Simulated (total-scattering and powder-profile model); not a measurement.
# Reading crystallite size from peak widths: AlGaCl₄

AlGaCl₄, monoclinic, space group P2₁/c (No. 14), a = 7.221 Å, b = 9.945 Å, c = 11.574 Å and β = 125.9° (computed by DFT). The lines were simulated for X-rays of 0.4138 Å with everything equal but the crystallites: large ones, ones of 100 nm and 50 nm, and ones with a microstrain of 0.4 %. The left panel shows the shape that the simulation gives one line, without its neighbours; the right one shows the widths of all lines.

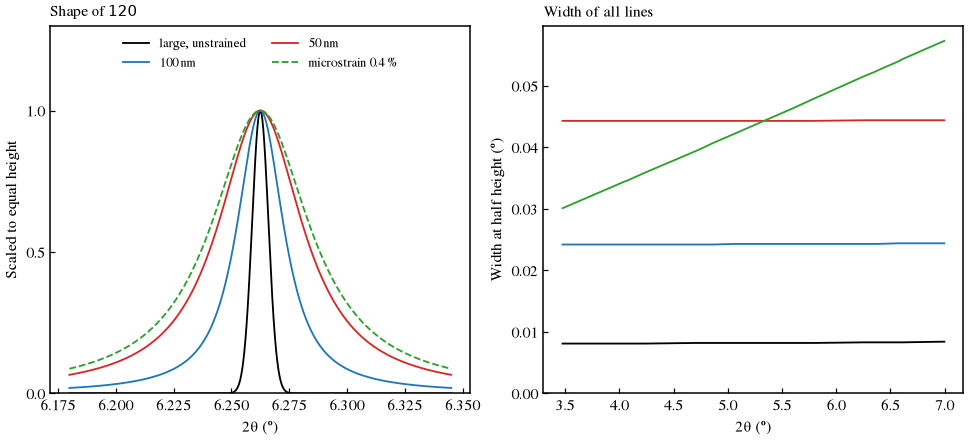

(120) at 6.3° is 0.008° wide for large, unstrained crystallites, which is the instrument's share, and 0.044° for crystallites of 50 nm. Scherrer's formula D = 0.9λ/(β cos θ), with the difference of 0.036° as β, gives 59 nm against the 50 nm put in; the two widths don't simply add, since the instrument's part is Gaussian and that of the size Lorentzian. Microstrain, a spread of the lattice constants, broadens lines by 4ε tan θ and so acts most at high angles, while the size broadens them by 1/cos θ, nearly evenly at low angles. That difference tells the two apart. The run says nothing on whether this crystal structure is the stable one.
